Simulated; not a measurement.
# Simulated emission lines of YNb₆Sn₆

YNb₆Sn₆, hexagonal, space group P6/mmm (No. 191), a = 5.750 Å and c = 9.500 Å. Computed with PBEsol (a plane-wave cutoff of 420 eV and 6 × 6 × 4 k-points); the density of states was taken on 12 × 12 × 6 k-points. Each emission line was made from the density of states around the emitting atom, broadened by 0.2 eV (Gaussian, full width) and by the core hole's lifetime, without transition matrix elements; energies count from the Fermi level, not from the core level.

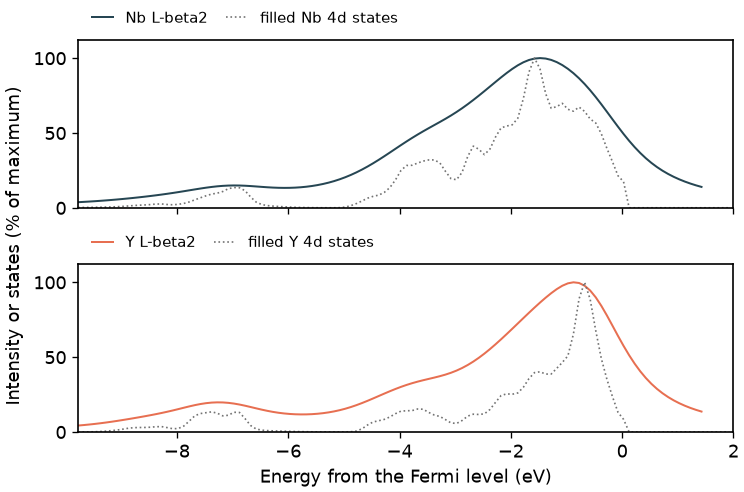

Maxima of at least 15 % of a line's height: Nb L-beta2 at −1.4 eV; Y L-beta2 at −7.2 eV (20 %) and −0.8 eV (100 %). Each line shows only some of the states around its own atom: Nb L-beta2 the d states of Nb; Y L-beta2 the d states of Y.

The run has no spin–orbit coupling, which matters for Sn.

Cost of the run (SCF, bands and DOS, PBEsol, YNb6Sn6, 13 atoms, k-mesh 6×6×4, cutoff 420 eV, dense mesh 12×12×6): 49 s of wall time on 4 threads of Intel Xeon at 2.60GHz (Ice Lake), shared host.
